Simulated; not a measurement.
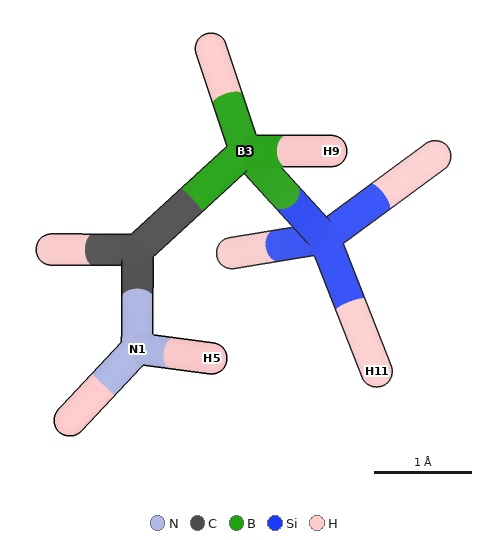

**Figure 1.** The starting structure (stick view, seen at a tilt; atoms are numbered from 1 in the order of the input). Bond lengths as drawn: B–C 1.53 Å, B–H 1.23 Å, B–Si 2.07 Å, C–H 1.11 Å, C–N 1.33 Å, H–N 1.02 Å and H–Si 1.51 Å.

Geometry relaxation, with input and output: CH8BNSi

- system: CH8BNSi
- method: RKS PBE0-D4/def2-TZVP

The geometry: PBE-D4/def2-SVP start. Figures and captions count atoms from 1; the log counts them from 0 in places.

### The input
```yaml
crystal:
  periodic: [false, false, false]
  atoms:
    - {symbol: N, position_ang: [-1.957671, 0.112825, 0.199393]}
    - {symbol: C, position_ang: [-0.814336, 0.714150, -0.133272]}
    - {symbol: B, position_ang: [0.476776, 0.715828, 0.678443]}
    - {symbol: Si, position_ang: [1.388901, -0.782804, -0.412414]}
    - {symbol: H, position_ang: [-2.038605, -0.343270, 1.112303]}
    - {symbol: H, position_ang: [-2.745425, 0.011162, -0.442911]}
    - {symbol: H, position_ang: [1.243827, 1.639572, 0.420696]}
    - {symbol: H, position_ang: [-0.857077, 1.174860, -1.140478]}
    - {symbol: H, position_ang: [0.409424, 0.287242, 1.829187]}
    - {symbol: H, position_ang: [2.781795, -0.989964, 0.129907]}
    - {symbol: H, position_ang: [0.662377, -2.107791, -0.317514]}
    - {symbol: H, position_ang: [1.527014, -0.486909, -1.889241]}
basis:
  gaussian: {orbitals: def2-TZVP}
hamiltonian: {xc: pbe0, dispersion: d4}
relax: {f_tol: 0.005, max_steps: 150}
```

Launch command:
```bash
dft run in.yaml --threads 2 --pin off --events-out ev --progress --plain --max-ram 4352MiB
```

### Log
```
Functional definition: PBE0
  name "PBE0"
  cite "Adamo & Barone, J. Chem. Phys. 110, 6158 (1999) doi:10.1063/1.478522"
  cite "Perdew, Burke & Ernzerhof, Phys. Rev. Lett. 77, 3865 (1996) doi:10.1103/PhysRevLett.77.3865"
  parent pbe
  parameter a = 0.25
  parameter kappa = 0.804
  parameter beta = 0.06672455060314922
  exchange = (1 - a)*pbe_x(kappa = kappa, mu = beta*pi^2/3) + a*exact_x
  correlation = pbe_c(beta = beta)
1124 factors; their error is unknown
mean field evaluation 1: about -11198.5218 eV, gradient 5.0e1 eV
mean field evaluation 2: about -11196.5390 eV, gradient 5.6e1 eV
mean field evaluation 4: about -11204.4773 eV, gradient 4.1e0 eV
mean field evaluation 8: about -11204.5269 eV, gradient 5.7e-2 eV
mean field evaluation 16: about -11204.5590 eV, gradient 1.7e-5 eV
mean field -11204.55904898 eV, -411.7599503270 hartree, gradient 1.7e-5 eV, S^2 0.000000; 0 other end points of the search recorded, 0 dependent functions left out
the calculation of the forces begins
reference -11204.55908440 eV, -411.7599516290 hartree; 20, 20 occupied and 158, 158 virtual orbitals, 1124 factors
relax step   1: F+E_penalty+E_count = -11204.74921273 eV  Δ(F+E_penalty+E_count) = +0.000e0 eV  max|allowed force component| = 6.097e-1 eV/Å  Δτ_max = 0.0000 Å  (27 SCF iters, accepted)
these checks for a lower state are left out or cut short: starts, cluster_reference, orbital_swaps, neighbouring_geometries, increment
1124 factors; their error is unknown
mean field -11204.60072527 eV, -411.7614819026 hartree, gradient 2.5e-5 eV, S^2 0.000000; 0 other end points of the search recorded, 0 dependent functions left out
the calculation of the forces begins
reference -11204.60076052 eV, -411.7614831979 hartree; 20, 20 occupied and 158, 158 virtual orbitals, 1124 factors
relax step   2: F+E_penalty+E_count = -11204.79196179 eV  Δ(F+E_penalty+E_count) = -4.275e-2 eV  max|allowed force component| = 1.503e-1 eV/Å  Δτ_max = 0.0424 Å  (31 SCF iters, accepted)
these checks for a lower state are left out or cut short: starts, cluster_reference, orbital_swaps, neighbouring_geometries, increment
1124 factors; their error is unknown
mean field -11204.60337999 eV, -411.7615794617 hartree, gradient 2.5e-5 eV, S^2 0.000000; 0 other end points of the search recorded, 0 dependent functions left out
the calculation of the forces begins
reference -11204.60341516 eV, -411.7615807541 hartree; 20, 20 occupied and 158, 158 virtual orbitals, 1124 factors
relax step   3: F+E_penalty+E_count = -11204.79493380 eV  Δ(F+E_penalty+E_count) = -2.972e-3 eV  max|allowed force component| = 1.134e-1 eV/Å  Δτ_max = 0.0175 Å  (31 SCF iters, accepted)
these checks for a lower state are left out or cut short: starts, cluster_reference, orbital_swaps, neighbouring_geometries, increment
1124 factors; their error is unknown
mean field evaluation 32: about -11204.5671 eV, gradient 8.9e-1 eV
mean field -11204.60356092 eV, -411.7615861106 hartree, gradient 2.5e-5 eV, S^2 0.000000; 0 other end points of the search recorded, 0 dependent functions left out
the calculation of the forces begins
reference -11204.60359607 eV, -411.7615874026 hartree; 20, 20 occupied and 158, 158 virtual orbitals, 1124 factors
relax step   4: F+E_penalty+E_count = -11204.79530309 eV  Δ(F+E_penalty+E_count) = -3.693e-4 eV  max|allowed force component| = 6.858e-2 eV/Å  Δτ_max = 0.0126 Å  (31 SCF iters, accepted)
these checks for a lower state are left out or cut short: starts, cluster_reference, orbital_swaps, neighbouring_geometries, increment
1124 factors; their error is unknown
mean field -11204.60392945 eV, -411.7615996540 hartree, gradient 2.5e-5 eV, S^2 0.000000; 0 other end points of the search recorded, 0 dependent functions left out
the calculation of the forces begins
reference -11204.60396462 eV, -411.7616009463 hartree; 20, 20 occupied and 158, 158 virtual orbitals, 1124 factors
relax step   5: F+E_penalty+E_count = -11204.79566403 eV  Δ(F+E_penalty+E_count) = -3.609e-4 eV  max|allowed force component| = 1.539e-2 eV/Å  Δτ_max = 0.0047 Å  (31 SCF iters, accepted)
these checks for a lower state are left out or cut short: starts, cluster_reference, orbital_swaps, neighbouring_geometries, increment
1124 factors; their error is unknown
mean field -11204.60391510 eV, -411.7615991265 hartree, gradient 1.1e-5 eV, S^2 0.000000; 0 other end points of the search recorded, 0 dependent functions left out
the calculation of the forces begins
reference -11204.60395026 eV, -411.7616004186 hartree; 20, 20 occupied and 158, 158 virtual orbitals, 1124 factors
relax step   6: F+E_penalty+E_count = -11204.79570875 eV  Δ(F+E_penalty+E_count) = -4.472e-5 eV  max|allowed force component| = 1.066e-2 eV/Å  Δτ_max = 0.0033 Å  (24 SCF iters, accepted)
these checks for a lower state are left out or cut short: starts, cluster_reference, orbital_swaps, neighbouring_geometries, increment
1124 factors; their error is unknown
mean field -11204.60374431 eV, -411.7615928501 hartree, gradient 2.5e-5 eV, S^2 0.000000; 0 other end points of the search recorded, 0 dependent functions left out
the calculation of the forces begins
reference -11204.60377945 eV, -411.7615941416 hartree; 20, 20 occupied and 158, 158 virtual orbitals, 1124 factors
relax step   7: F+E_penalty+E_count = -11204.79580892 eV  Δ(F+E_penalty+E_count) = -1.002e-4 eV  max|allowed force component| = 7.463e-3 eV/Å  Δτ_max = 0.0153 Å  (31 SCF iters, accepted)
these checks for a lower state are left out or cut short: starts, cluster_reference, orbital_swaps, neighbouring_geometries, increment
1124 factors; their error is unknown
mean field evaluation 64: about -11204.6037 eV, gradient 2.5e-5 eV
mean field -11204.60371658 eV, -411.7615918310 hartree, gradient 2.5e-5 eV, S^2 0.000000; 0 other end points of the search recorded, 0 dependent functions left out
the calculation of the forces begins
reference -11204.60375172 eV, -411.7615931225 hartree; 20, 20 occupied and 158, 158 virtual orbitals, 1124 factors
relax step   8: F+E_penalty+E_count = -11204.79582342 eV  Δ(F+E_penalty+E_count) = -1.450e-5 eV  max|allowed force component| = 4.506e-3 eV/Å  Δτ_max = 0.0053 Å  (31 SCF iters, accepted)
these checks for a lower state are left out or cut short: starts, cluster_reference, orbital_swaps, neighbouring_geometries, increment
1124 factors; their error is unknown
mean field -11204.60367328 eV, -411.7615902400 hartree, gradient 2.5e-5 eV, S^2 0.000000; 0 other end points of the search recorded, 0 dependent functions left out
the calculation of the forces begins
reference -11204.60370843 eV, -411.7615915315 hartree; 20, 20 occupied and 158, 158 virtual orbitals, 1124 factors
relax step   9: F+E_penalty+E_count = -11204.79583446 eV  Δ(F+E_penalty+E_count) = -1.104e-5 eV  max|allowed force component| = 3.190e-3 eV/Å  Δτ_max = 0.0076 Å  (31 SCF iters, accepted)
```

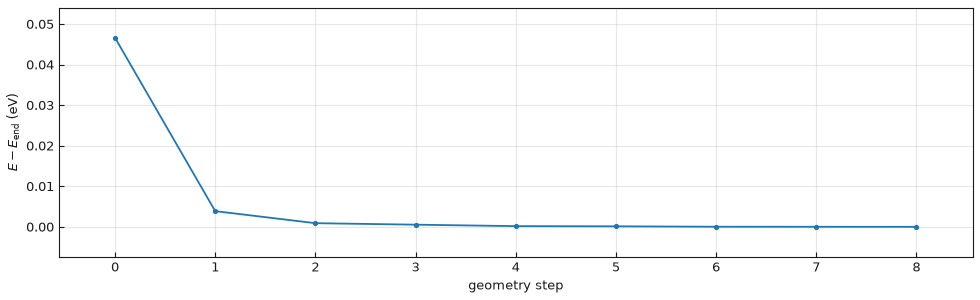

**Figure 2.** Progress of the relaxation, step by step (the first geometry is step 0 here and step 1 in the log).

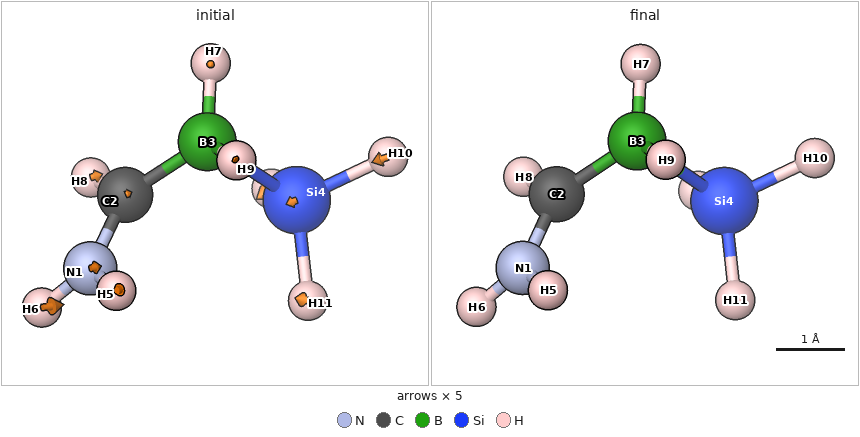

**Figure 3.** Before (left) and after (right) the relaxation, at one scale (ball-and-stick view, seen at a tilt). The orange arrows give the displacements, magnified 5 times. After 8 geometry steps the energy has fallen by 0.047 eV. The largest force component goes from 0.61 to 0.0032 eV/Å. The atom that moves furthest after the best rigid fit is H6 (0.080 Å). Largest moves by element: H 0.080 Å, N 0.042 Å, Si 0.038 Å, C 0.024 Å, B 0.016 Å. Distances before and after: B3–H7 1.228 → 1.207 Å, Si4–H10 1.509 → 1.489 Å, C2–H8 1.108 → 1.091 Å, N1–H5 1.024 → 1.008 Å. (Atoms are counted from 1 in the order of the input.)

```
1124 factors; their error is unknown
mean field -11204.60367328 eV, -411.7615902400 hartree, gradient 6.0e-5 eV, S^2 0.000000; 1 other end points of the search recorded, 0 dependent functions left out
the calculation of the forces begins
reference -11204.60370843 eV, -411.7615915315 hartree; 20, 20 occupied and 158, 158 virtual orbitals, 1124 factors
Total energy: -11204.79586961 eV, -411.7686533247 hartree
Atom 0 at    -1.920194     0.098316     0.187514 Å, force     0.003190     0.001774    -0.000752 eV/Å
Atom 1 at    -0.791750     0.709438    -0.125763 Å, force    -0.000697    -0.001547    -0.002509 eV/Å
Atom 2 at     0.478369     0.726490     0.689743 Å, force     0.001774    -0.001857    -0.002846 eV/Å
Atom 3 at     1.351756    -0.775008    -0.411457 Å, force    -0.000755     0.003190     0.000585 eV/Å
Atom 4 at    -2.006770    -0.351698     1.085079 Å, force    -0.000918    -0.000535     0.000356 eV/Å
Atom 5 at    -2.675257    -0.020493    -0.466039 Å, force    -0.002122    -0.000504     0.000758 eV/Å
Atom 6 at     1.233543     1.633154     0.434263 Å, force    -0.000086    -0.000540     0.001310 eV/Å
Atom 7 at    -0.824559     1.163767    -1.117507 Å, force     0.000170     0.000216     0.002035 eV/Å
Atom 8 at     0.408226     0.301086     1.819511 Å, force    -0.000939     0.000607     0.001277 eV/Å
Atom 9 at     2.733936    -0.976509     0.105561 Å, force    -0.000168    -0.000313    -0.000048 eV/Å
Atom 10 at     0.626066    -2.076576    -0.293942 Å, force     0.000309     0.000304     0.000578 eV/Å
Atom 11 at     1.463635    -0.487066    -1.872864 Å, force     0.000242    -0.000796    -0.000745 eV/Å
Dipole moment:    -0.970641    -0.076145    -0.196854 e Å
```

### Trajectory as extended XYZ (Å, eV, eV/Å), 9 frames, from step=1 to step=9
```
12
Properties=species:S:1:pos:R:3:forces:R:3 step=1 energy=-11204.74921
N    -1.9577    0.1128    0.1994    0.1009  -0.0211   0.0128
C    -0.8143    0.7141   -0.1333   -0.3499  -0.1486  -0.0828
B     0.4768    0.7158    0.6784   -0.0041   0.0401   0.0269
Si    1.3889   -0.7828   -0.4124    0.0600  -0.1803  -0.1333
H    -2.0386   -0.3433    1.1123    0.0884   0.3186  -0.6097
H    -2.7454    0.0112   -0.4429    0.5710   0.0847   0.3960
H     1.2438    1.6396    0.4207   -0.2889  -0.2948   0.0880
H    -0.8571    1.1749   -1.1405    0.0146  -0.2403   0.5102
H     0.4094    0.2872    1.8292   -0.0050   0.1589  -0.3933
H     2.7818   -0.9900    0.1299   -0.3132   0.0637  -0.1061
H     0.6624   -2.1078   -0.3175    0.1536   0.2727  -0.0148
H     1.5270   -0.4869   -1.8892   -0.0274  -0.0535   0.3061
12
Properties=species:S:1:pos:R:3:forces:R:3 step=2 energy=-11204.79196
N    -1.9347    0.1107    0.1978   -0.0121  -0.0288   0.0201
C    -0.8023    0.7110   -0.1298   -0.0678  -0.0736  -0.0475
B     0.4780    0.7143    0.6800   -0.0334   0.0735   0.0106
Si    1.3672   -0.7824   -0.4166    0.0477  -0.0255  -0.0135
H    -2.0152   -0.3378    1.1012    0.0246   0.0839  -0.1487
H    -2.7053   -0.0023   -0.4448    0.1486   0.0323   0.0924
H     1.2281    1.6351    0.4281   -0.0697  -0.1184   0.0244
H    -0.8415    1.1598   -1.1289    0.0137  -0.0473   0.1503
H     0.4017    0.2964    1.8190    0.0072   0.0375  -0.1274
H     2.7452   -0.9792    0.1261   -0.0694   0.0023  -0.0349
H     0.6502   -2.0959   -0.3197    0.0268   0.0782  -0.0022
H     1.5056   -0.4849   -1.8785   -0.0162  -0.0139   0.0764
12
Properties=species:S:1:pos:R:3:forces:R:3 step=3 energy=-11204.79493
N    -1.9299    0.1058    0.1954   -0.0068  -0.0371   0.0082
C    -0.7986    0.7004   -0.1329    0.0178   0.1134   0.0603
B     0.4753    0.7155    0.6794   -0.0214  -0.0215  -0.0338
Si    1.3681   -0.7776   -0.4128   -0.0205  -0.0050   0.0016
H    -2.0121   -0.3363    1.0970    0.0024  -0.0147   0.0167
H    -2.6975   -0.0026   -0.4446   -0.0086   0.0012  -0.0245
H     1.2272    1.6249    0.4245    0.0001   0.0129  -0.0029
H    -0.8405    1.1612   -1.1209    0.0242  -0.0333  -0.0269
H     0.4003    0.2970    1.8111    0.0026  -0.0054   0.0093
H     2.7429   -0.9816    0.1219    0.0056   0.0019   0.0018
H     0.6438   -2.0808   -0.3137    0.0005  -0.0158   0.0007
H     1.4980   -0.4812   -1.8704    0.0042   0.0033  -0.0104
12
Properties=species:S:1:pos:R:3:forces:R:3 step=4 energy=-11204.79530
N    -1.9269    0.1051    0.1952   -0.0221   0.0077   0.0189
C    -0.7992    0.7099   -0.1271    0.0403  -0.0686  -0.0472
B     0.4754    0.7186    0.6818    0.0012   0.0137   0.0068
Si    1.3622   -0.7763   -0.4130   -0.0171   0.0086   0.0018
H    -2.0099   -0.3380    1.0961   -0.0025  -0.0093   0.0248
H    -2.6896   -0.0099   -0.4494   -0.0140   0.0012  -0.0226
H     1.2285    1.6263    0.4271    0.0163   0.0172   0.0018
H    -0.8328    1.1518   -1.1238   -0.0086   0.0370  -0.0030
H     0.4019    0.2979    1.8123    0.0037  -0.0016   0.0238
H     2.7374   -0.9812    0.1193    0.0100   0.0014   0.0052
H     0.6387   -2.0800   -0.3139   -0.0077  -0.0108   0.0032
H     1.4914   -0.4792   -1.8704    0.0004   0.0035  -0.0135
12
Properties=species:S:1:pos:R:3:forces:R:3 step=5 energy=-11204.79566
N    -1.9269    0.1042    0.1946   -0.0154  -0.0094   0.0109
C    -0.7977    0.7065   -0.1291    0.0127  -0.0020  -0.0056
B     0.4762    0.7186    0.6819   -0.0071   0.0105   0.0010
Si    1.3617   -0.7772   -0.4132   -0.0015  -0.0013  -0.0028
H    -2.0099   -0.3395    1.0958    0.0010   0.0002   0.0006
H    -2.6910   -0.0088   -0.4495    0.0049   0.0016  -0.0076
H     1.2287    1.6282    0.4273    0.0019  -0.0020  -0.0002
H    -0.8340    1.1562   -1.1228    0.0026   0.0029   0.0028
H     0.4027    0.2992    1.8138    0.0021  -0.0007   0.0011
H     2.7374   -0.9806    0.1199    0.0017  -0.0004  -0.0008
H     0.6385   -2.0818   -0.3132   -0.0016   0.0012   0.0017
H     1.4913   -0.4801   -1.8713   -0.0013  -0.0005  -0.0010
12
Properties=species:S:1:pos:R:3:forces:R:3 step=6 energy=-11204.79571
N    -1.9261    0.1032    0.1939   -0.0107  -0.0069   0.0073
C    -0.7969    0.7063   -0.1288    0.0082   0.0023  -0.0001
B     0.4764    0.7198    0.6828   -0.0049   0.0082   0.0019
Si    1.3604   -0.7767   -0.4131   -0.0006  -0.0024  -0.0027
H    -2.0095   -0.3408    1.0949    0.0005  -0.0002  -0.0006
H    -2.6891   -0.0106   -0.4514    0.0040   0.0006  -0.0055
H     1.2294    1.6287    0.4277    0.0010  -0.0014  -0.0006
H    -0.8328    1.1568   -1.1222    0.0019   0.0007   0.0001
H     0.4035    0.3001    1.8147    0.0017  -0.0012  -0.0002
H     2.7366   -0.9807    0.1188    0.0010  -0.0002  -0.0010
H     0.6363   -2.0807   -0.3118   -0.0009   0.0010   0.0015
H     1.4887   -0.4803   -1.8715   -0.0013  -0.0005  -0.0001
12
Properties=species:S:1:pos:R:3:forces:R:3 step=7 energy=-11204.79581
N    -1.9220    0.0989    0.1905    0.0029   0.0048  -0.0053
C    -0.7933    0.7071   -0.1270   -0.0025   0.0029   0.0075
B     0.4776    0.7248    0.6872    0.0034   0.0005   0.0041
Si    1.3541   -0.7752   -0.4122    0.0020  -0.0008  -0.0019
H    -2.0077   -0.3469    1.0903   -0.0017  -0.0013  -0.0026
H    -2.6797   -0.0188   -0.4604    0.0009  -0.0023   0.0031
H     1.2326    1.6314    0.4303   -0.0012  -0.0005  -0.0005
H    -0.8269    1.1593   -1.1196   -0.0020  -0.0016  -0.0030
H     0.4074    0.3029    1.8184   -0.0011  -0.0010  -0.0020
H     2.7329   -0.9803    0.1126   -0.0010   0.0002  -0.0012
H     0.6271   -2.0769   -0.3040    0.0007   0.0012   0.0008
H     1.4749   -0.4814   -1.8719   -0.0004  -0.0021   0.0010
12
Properties=species:S:1:pos:R:3:forces:R:3 step=8 energy=-11204.79582
N    -1.9213    0.0985    0.1893    0.0041   0.0044  -0.0038
C    -0.7926    0.7081   -0.1263   -0.0017   0.0012   0.0020
B     0.4778    0.7257    0.6886    0.0036   0.0007  -0.0008
Si    1.3531   -0.7745   -0.4123   -0.0002  -0.0045   0.0022
H    -2.0074   -0.3490    1.0882   -0.0015  -0.0012  -0.0017
H    -2.6776   -0.0199   -0.4629   -0.0004  -0.0017   0.0027
H     1.2331    1.6321    0.4321   -0.0016   0.0006   0.0008
H    -0.8257    1.1610   -1.1186   -0.0014  -0.0009  -0.0004
H     0.4077    0.3024    1.8193    0.0000  -0.0011  -0.0019
H     2.7331   -0.9789    0.1096   -0.0003   0.0011  -0.0007
H     0.6261   -2.0759   -0.2999    0.0006  -0.0001   0.0003
H     1.4708   -0.4846   -1.8729   -0.0011   0.0015   0.0013
12
Properties=species:S:1:pos:R:3:forces:R:3 step=9 energy=-11204.79583
N    -1.9202    0.0983    0.1875    0.0032   0.0018  -0.0008
C    -0.7917    0.7094   -0.1258   -0.0007  -0.0015  -0.0025
B     0.4784    0.7265    0.6897    0.0018  -0.0019  -0.0028
Si    1.3518   -0.7750   -0.4115   -0.0008   0.0032   0.0006
H    -2.0068   -0.3517    1.0851   -0.0009  -0.0005   0.0004
H    -2.6753   -0.0205   -0.4660   -0.0021  -0.0005   0.0008
H     1.2335    1.6332    0.4343   -0.0001  -0.0005   0.0013
H    -0.8246    1.1638   -1.1175    0.0002   0.0002   0.0020
H     0.4082    0.3011    1.8195   -0.0009   0.0006   0.0013
H     2.7339   -0.9765    0.1056   -0.0002  -0.0003   0.0000
H     0.6261   -2.0766   -0.2939    0.0003   0.0003   0.0006
H     1.4636   -0.4871   -1.8729    0.0002  -0.0008  -0.0007
```

### Results in brief

```json
{"quantity": "outcome", "value": "converged"}
{"quantity": "total energy", "value": "−11204.7959 eV"}
{"quantity": "mean-field energy", "value": "−11204.6037 eV"}
{"quantity": "dispersion energy", "value": "−0.1922 eV"}
{"quantity": "SCF solution under orbital rotations", "value": "stable"}
{"quantity": "largest force (length of the vector) at the end", "value": "0.004 eV/Å"}
{"quantity": "dipole moment", "value": "4.77 D"}
{"quantity": "hardware", "value": "2 threads of Arm Neoverse V1, 23 GiB of memory available, shared host"}
{"quantity": "wall time", "value": "53 s (CPU time 97 s)"}
{"quantity": "peak memory", "value": "0.39 GiB"}
```
